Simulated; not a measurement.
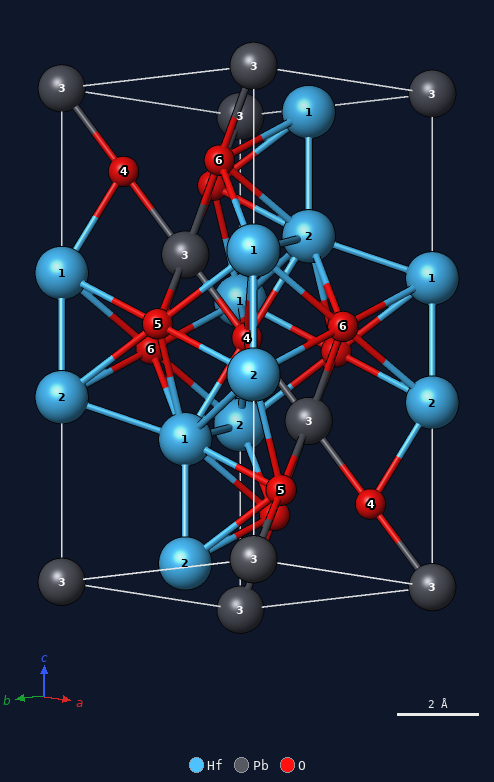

**Figure 1.** The input geometry (ball-and-stick view of the cell 3 times as large as that of the calculation, set on its symmetry axes, seen at an oblique angle; atoms are numbered from 1 in the order of the input).

Single-point calculation, with input and output: Hf$_{2}$PbO$_{3}$

The run: single-point calculation of Hf$_{2}$PbO$_{3}$ (R-3m, 6 atoms in the cell). Method and program: DFT PBE, scalar-relativistic, plane waves, PAW, no spin polarisation.

The structure was made by a generator, so it may or may not be a known phase. Figures and captions count atoms from 1; the log counts them from 0 in places.

Input
```yaml
crystal:
  lattice:
    - [2.66313471, 1.53756154, 4.20618623]
    - [-2.66313471, 1.53756154, 4.20618623]
    - [0.0, -3.07512308, 4.20618623]
  atoms:
    - { symbol: Hf, position: [0.62586874, 0.62586874, 0.62586874] }
    - { symbol: Hf, position: [0.37413126, 0.37413126, 0.37413126] }
    - { symbol: Pb, position: [0.0, 0.0, 0.0] }
    - { symbol: O, position: [0.0, 0.5, 0.0] }
    - { symbol: O, position: [0.5, 0.0, 0.0] }
    - { symbol: O, position: [0.0, 0.0, 0.5] }
basis:
  ecutwfc: 420
kpoints:
  mp_grid: { grid: [6, 6, 6] }
hamiltonian:
  xc: pbe
scf:
  occupations: { method: gaussian, width: 0.1 }
  lower_state_search: "off"
output:
  forces: true
  stress: true
  eigenvalues: true
```

Hardware: 1 thread of Arm Neoverse V2, 24 GiB of memory available, shared host.

Command:
```bash
dft run input.yaml --threads 1 --pin off --max-ram 2560MiB --backend cpu --events-out ev --progress --plain --runs-dir out
```

Output
```
Engine: dft, aarch64-unknown-linux-gnu
Pseudopotentials: kind: paw
Pseudopotential: Hf, paw, valence charge 26, recommended cutoff 420 eV (normal), Hf.paw
Pseudopotential: Pb, paw, valence charge 14, recommended cutoff 420 eV (normal), Pb.paw
Pseudopotential: O, paw, valence charge 6, recommended cutoff 420 eV (normal), O.paw
Functional definition: PBE
  parameter kappa = 0.804
  parameter beta = 0.06672455060314922
  exchange = pbe_x(kappa = kappa, mu = beta*pi^2/3)
  correlation = pbe_c(beta = beta)
Crystal: 6 atoms, lattice volume = 103.339 Å³
Basis set: ecut = 420 eV, 2037 PW (Γ), exchange–correlation on 72×72×72 points (8 copies of the dense FFT grid, shifted against one another)
Bands: 51, of which v1, the nominal top of the filled ones, is band 42 counted from 1 (41 counted from 0)
Symmetry: 12 space group operations
Space group: R-3m (ITA 166), of the structure as read, at distance tolerance 4.7e-5 Å
k-points: 32 of 216
Non-local potential: Hf, projectors of the file, l = 0: 3, l = 1: 2, l = 2: 2, l = 3: 3
Non-local potential: Pb, projectors of the file, l = 0: 2, l = 1: 2, l = 2: 2, l = 3: 2
Non-local potential: O, projectors of the file, l = 0: 2, l = 1: 2, l = 2: 1
PAW form: soft (Blöchl's): semilocal exchange-correlation on the pseudo side does not see the compensation charge
PAW one-centre angular grid: Hf, 590 points (default); XC on 64 Gauss nodes
PAW one-centre angular grid: Pb, 590 points (default); XC on 64 Gauss nodes
PAW one-centre angular grid: O, 110 points (default); XC on 64 Gauss nodes
Initial density: superposition of atomic densities (neutral atoms: chi_scale 0, normalization atom), corrected by the library's trained network
Initial wavefunctions: pseudopotential atomic-orbital guess
Functional: x = pbe(κ = 0.804, μ = 0.2195149727645171), c = pbe(β = 0.06672455060314922)
SCF iter   1: F=—  HF=-45042.246192 eV  |F-HF|=—  |Δ(HF+E_count)|=         —  Δρ=5.30e-3  dr2=3.87e-2  ethr=1.77e-3  ⟨swp⟩=5.8  Hψ=5545  notcnv=0
preconditioner: auto → Kerker (q_TF=auto, 2.636 Å⁻¹)  [metal: Δε(μ)=0.004 eV  Ē_g=15.302 eV  σ=0.100 eV  W_gap=0.02  n_scr=26 (ndim 8)  ℏωp=32.7 eV  f_vac=0.000  D(μ)=10.44/eV (n_scr^D=136)]
SCF iter   2: F=—  HF=-45042.246725 eV  |F-HF|=—  |Δ(HF+E_count)|=   5.33e-4  Δρ=2.07e-3  dr2=6.04e-3  ethr=4.60e-5  ⟨swp⟩=1.3  Hψ=1904  notcnv=0
SCF iter   3: F=—  HF=-45042.247333 eV  |F-HF|=—  |Δ(HF+E_count)|=   6.08e-4  Δρ=9.08e-4  dr2=1.05e-3  ethr=7.19e-6  ⟨swp⟩=1.2  Hψ=1554  notcnv=0
SCF iter   4: F=—  HF=-45042.247408 eV  |F-HF|=—  |Δ(HF+E_count)|=   7.51e-5  Δρ=1.99e-4  dr2=6.22e-5  ethr=1.25e-6  ⟨swp⟩=2.0  Hψ=1905  notcnv=0
SCF iter   5: F=—  HF=-45042.247432 eV  |F-HF|=—  |Δ(HF+E_count)|=   2.44e-5  Δρ=9.85e-5  dr2=8.22e-6  ethr=7.41e-8  ⟨swp⟩=2.1  Hψ=2892  notcnv=0
SCF iter   6: F=—  HF=-45042.247424 eV  |F-HF|=—  |Δ(HF+E_count)|=   8.71e-6  Δρ=4.91e-5  dr2=3.49e-6  ethr=9.79e-9  ⟨swp⟩=2.2  Hψ=2899  notcnv=0
SCF iter   7: F=—  HF=-45042.247424 eV  |F-HF|=—  |Δ(HF+E_count)|=   2.33e-7  Δρ=1.44e-5  dr2=2.86e-7  ethr=4.15e-9  ⟨swp⟩=2.1  Hψ=2435  notcnv=0
SCF iter   8: F=-45042.247424 eV  HF=-45042.247424 eV  |F-HF|=4.61e-9  |Δ(HF+E_count)|=   1.72e-8  Δρ=3.38e-6  dr2=1.12e-8  ethr=1.19e-10  ⟨swp⟩=8.6  Hψ=6957  notcnv=0
SCF 1 converged in 8 iterations: F = -45042.247424 eV  dr2 = 1.12e-8
  greatest PAW one-centre occupation: 0.998 electrons in one spin orbital (limit 2), on the Hf atom at site 1 (counted from 0), in its partial waves of l = 3
SCF converged after 8 iterations
Free energy (F): -45042.247424 eV
Harris-Foulkes:  -45042.247424 eV  (|F-HF|=4.61e-9)
Internal energy: -45042.195939 eV  (E = F + TS)
E sigma→0 (E₀):  -45042.221681 eV
Entropy (-TS):   -0.051485 eV (-8.581 meV/atom)
Fermi energy:    12.709858 eV
--- Per-component energies (eV) ---
  E_band       = -256.856661
  E_kinetic    = 1631.712847
  E_local      = -13490.259162  (includes V_loc(G=0)·N_el)
  E_nonlocal   = -1995.229514
  E_hartree    = 6057.148876
  E_xc         = -1030.408670
  E_vxc        = -931.857630  (∫ρ·V_xc dr)
  E_paw        = -24728.968882  (= ΣΔE_a)
  E_vpaw       = 2414.471483  (= ΣTr[D̂ρ^β])
  E_aug_tail   = 0.006837  (compensation charges beyond the density's cutoff)
  E_ewald      = -11486.198269
  E_smearing   = -0.051485  (= −TS)
  E_closure    = 0.000000  (closes the sum)
  Σ components = -45042.247424   (vs F -45042.247424, Δ=0.00e0)
--- Forces (eV/Å), atoms counted from 1 ---
  atom   1  Hf     0.00000000     0.00000000     0.95877594
  atom   2  Hf    -0.00000000    -0.00000000    -0.95877594
  atom   3  Pb     0.00000000     0.00000000     0.00000000
  atom   4  O      0.00000000     0.00000000    -0.00000000
  atom   5  O      0.00000000     0.00000000     0.00000000
  atom   6  O     -0.00000000     0.00000000    -0.00000000
  max |Σ_I F_I| component: 2.22e-16 eV/Å
--- Stress (GPa, compression-positive) ---
       -7.105517       0.000000      -0.000000
        0.000000      -7.105517       0.000000
       -0.000000       0.000000     -24.655972
  P = ⅓ Tr σ = -12.9557 GPa (-129.557 kbar)
--- Band table (eV; the first three rows and the last of 32) ---
  k-point 0: bands = ["-50.4248", "-50.3944", "-19.0892", "-19.0583", "-19.0583", "-18.8911", "-18.8911", "-18.8898", "-4.7615", "-4.1120", "-4.1120", "-3.5978", "-3.5978", "-3.3231", "-2.6902", "-2.6902", "-0.4091", "-0.4057", "-0.4044", "-0.4044", "-0.4019", "-0.4019", "-0.3950", "-0.3934", "-0.3934", "-0.3919", "-0.3805", "-0.3744", "-0.3744", "-0.3579", "5.1377", "8.2258", "8.6773", "8.6773", "9.0318", "9.1221", "9.1221", "11.5776", "12.0649", "12.7561", "12.7561", "12.7714", "12.7714", "13.5903", "13.5903", "13.7931", "15.4472", "15.4472", "15.9818", "15.9818", "16.0646"]
  k-point 1: bands = ["-50.4234", "-50.3958", "-19.0922", "-19.0625", "-19.0567", "-18.8946", "-18.8867", "-18.8859", "-4.6924", "-4.1142", "-4.0880", "-3.6041", "-3.6005", "-3.3201", "-2.8043", "-2.6910", "-0.4092", "-0.4064", "-0.4050", "-0.4031", "-0.4010", "-0.3998", "-0.3973", "-0.3937", "-0.3924", "-0.3893", "-0.3818", "-0.3762", "-0.3749", "-0.3586", "5.0727", "8.3094", "8.5390", "8.7792", "9.1267", "9.2684", "9.3293", "11.6843", "11.8415", "12.6302", "12.6963", "12.7061", "12.9217", "12.9801", "13.7500", "14.4157", "15.2591", "15.4624", "15.8118", "15.9685", "16.0686"]
  k-point 2: bands = ["-50.4200", "-50.3992", "-19.0984", "-19.0704", "-19.0543", "-18.9005", "-18.8785", "-18.8784", "-4.5484", "-4.1187", "-3.9908", "-3.6182", "-3.6058", "-3.3412", "-3.0596", "-2.6925", "-0.4089", "-0.4083", "-0.4057", "-0.4018", "-0.3997", "-0.3969", "-0.3958", "-0.3939", "-0.3914", "-0.3860", "-0.3850", "-0.3793", "-0.3759", "-0.3608", "4.9723", "7.9213", "9.0052", "9.0239", "9.3219", "9.6582", "9.9625", "10.9954", "11.6355", "12.0422", "12.3363", "12.6349", "13.1053", "13.1551", "14.0150", "14.5172", "14.7256", "15.5876", "15.8180", "16.0238", "16.3119"]
  k-point 31: bands = ["-50.4155", "-50.4037", "-19.0848", "-19.0774", "-19.0774", "-18.8984", "-18.8720", "-18.8720", "-4.4699", "-3.6129", "-3.6129", "-3.4686", "-3.4686", "-3.4593", "-3.4593", "-3.4421", "-0.4110", "-0.4068", "-0.4068", "-0.4051", "-0.4025", "-0.4025", "-0.4004", "-0.3854", "-0.3854", "-0.3829", "-0.3829", "-0.3810", "-0.3738", "-0.3700", "3.3523", "8.7158", "9.3915", "9.3915", "10.3294", "10.3294", "11.1357", "11.1357", "12.0516", "12.1007", "12.3615", "12.7060", "12.7060", "13.4868", "13.4868", "14.3183", "14.4817", "15.0838", "15.0838", "15.6527", "15.6527"]
```

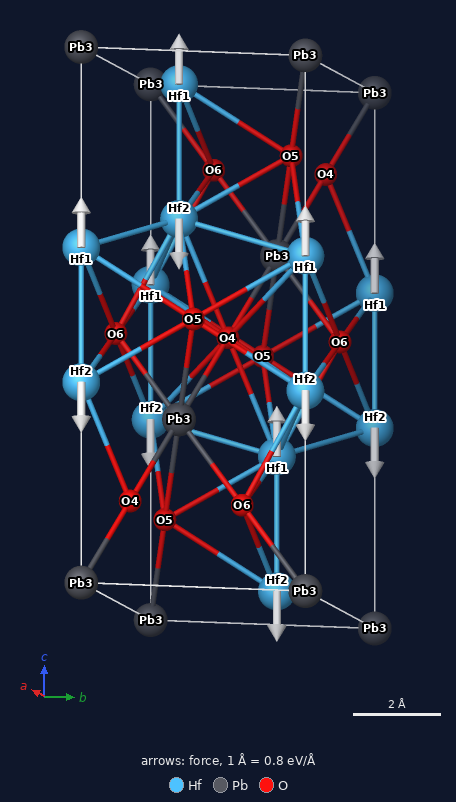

**Figure 2.** Forces on the atoms as white arrows (ball-and-stick view of the cell 3 times as large as that of the calculation, set on its symmetry axes, seen at an oblique angle; atoms are numbered from 1 in the order of the input). The largest act on Hf1, Hf2 (0.96 eV/Å). The geometry is not a stationary point of this energy.

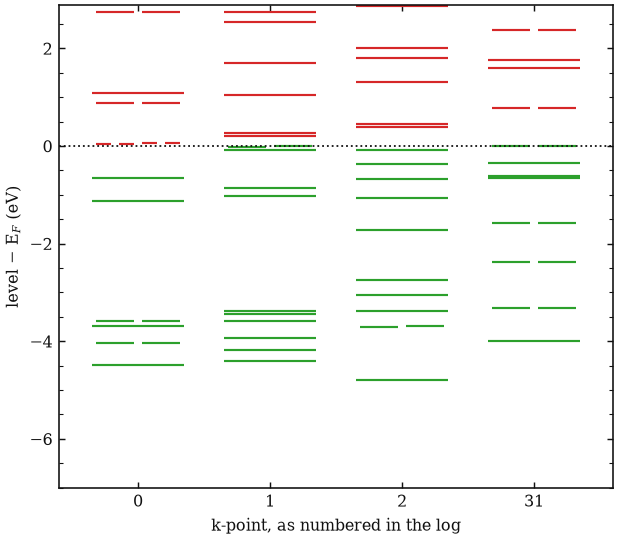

**Figure 3.** Kohn–Sham levels near the Fermi level (dotted) at the few k-points that the log prints; levels within 0.02 eV of each other stand side by side. The system is metallic on the full mesh.

Summary

- outcome: converged
- space group (tolerance 0.01 Å): R-3m (166)
- electrons treated: 84
- free energy: −45042.2474 eV
- Fermi energy: 12.710 eV
- gap on the k-point mesh: none (metallic)
- pressure: −12.96 GPa
- largest force (length of the vector): 0.959 eV/Å
- wall time: 8.1 s
- peak memory: 0.44 GiB

Remarks

Spin–orbit coupling is left out, which matters for Hf and Pb.
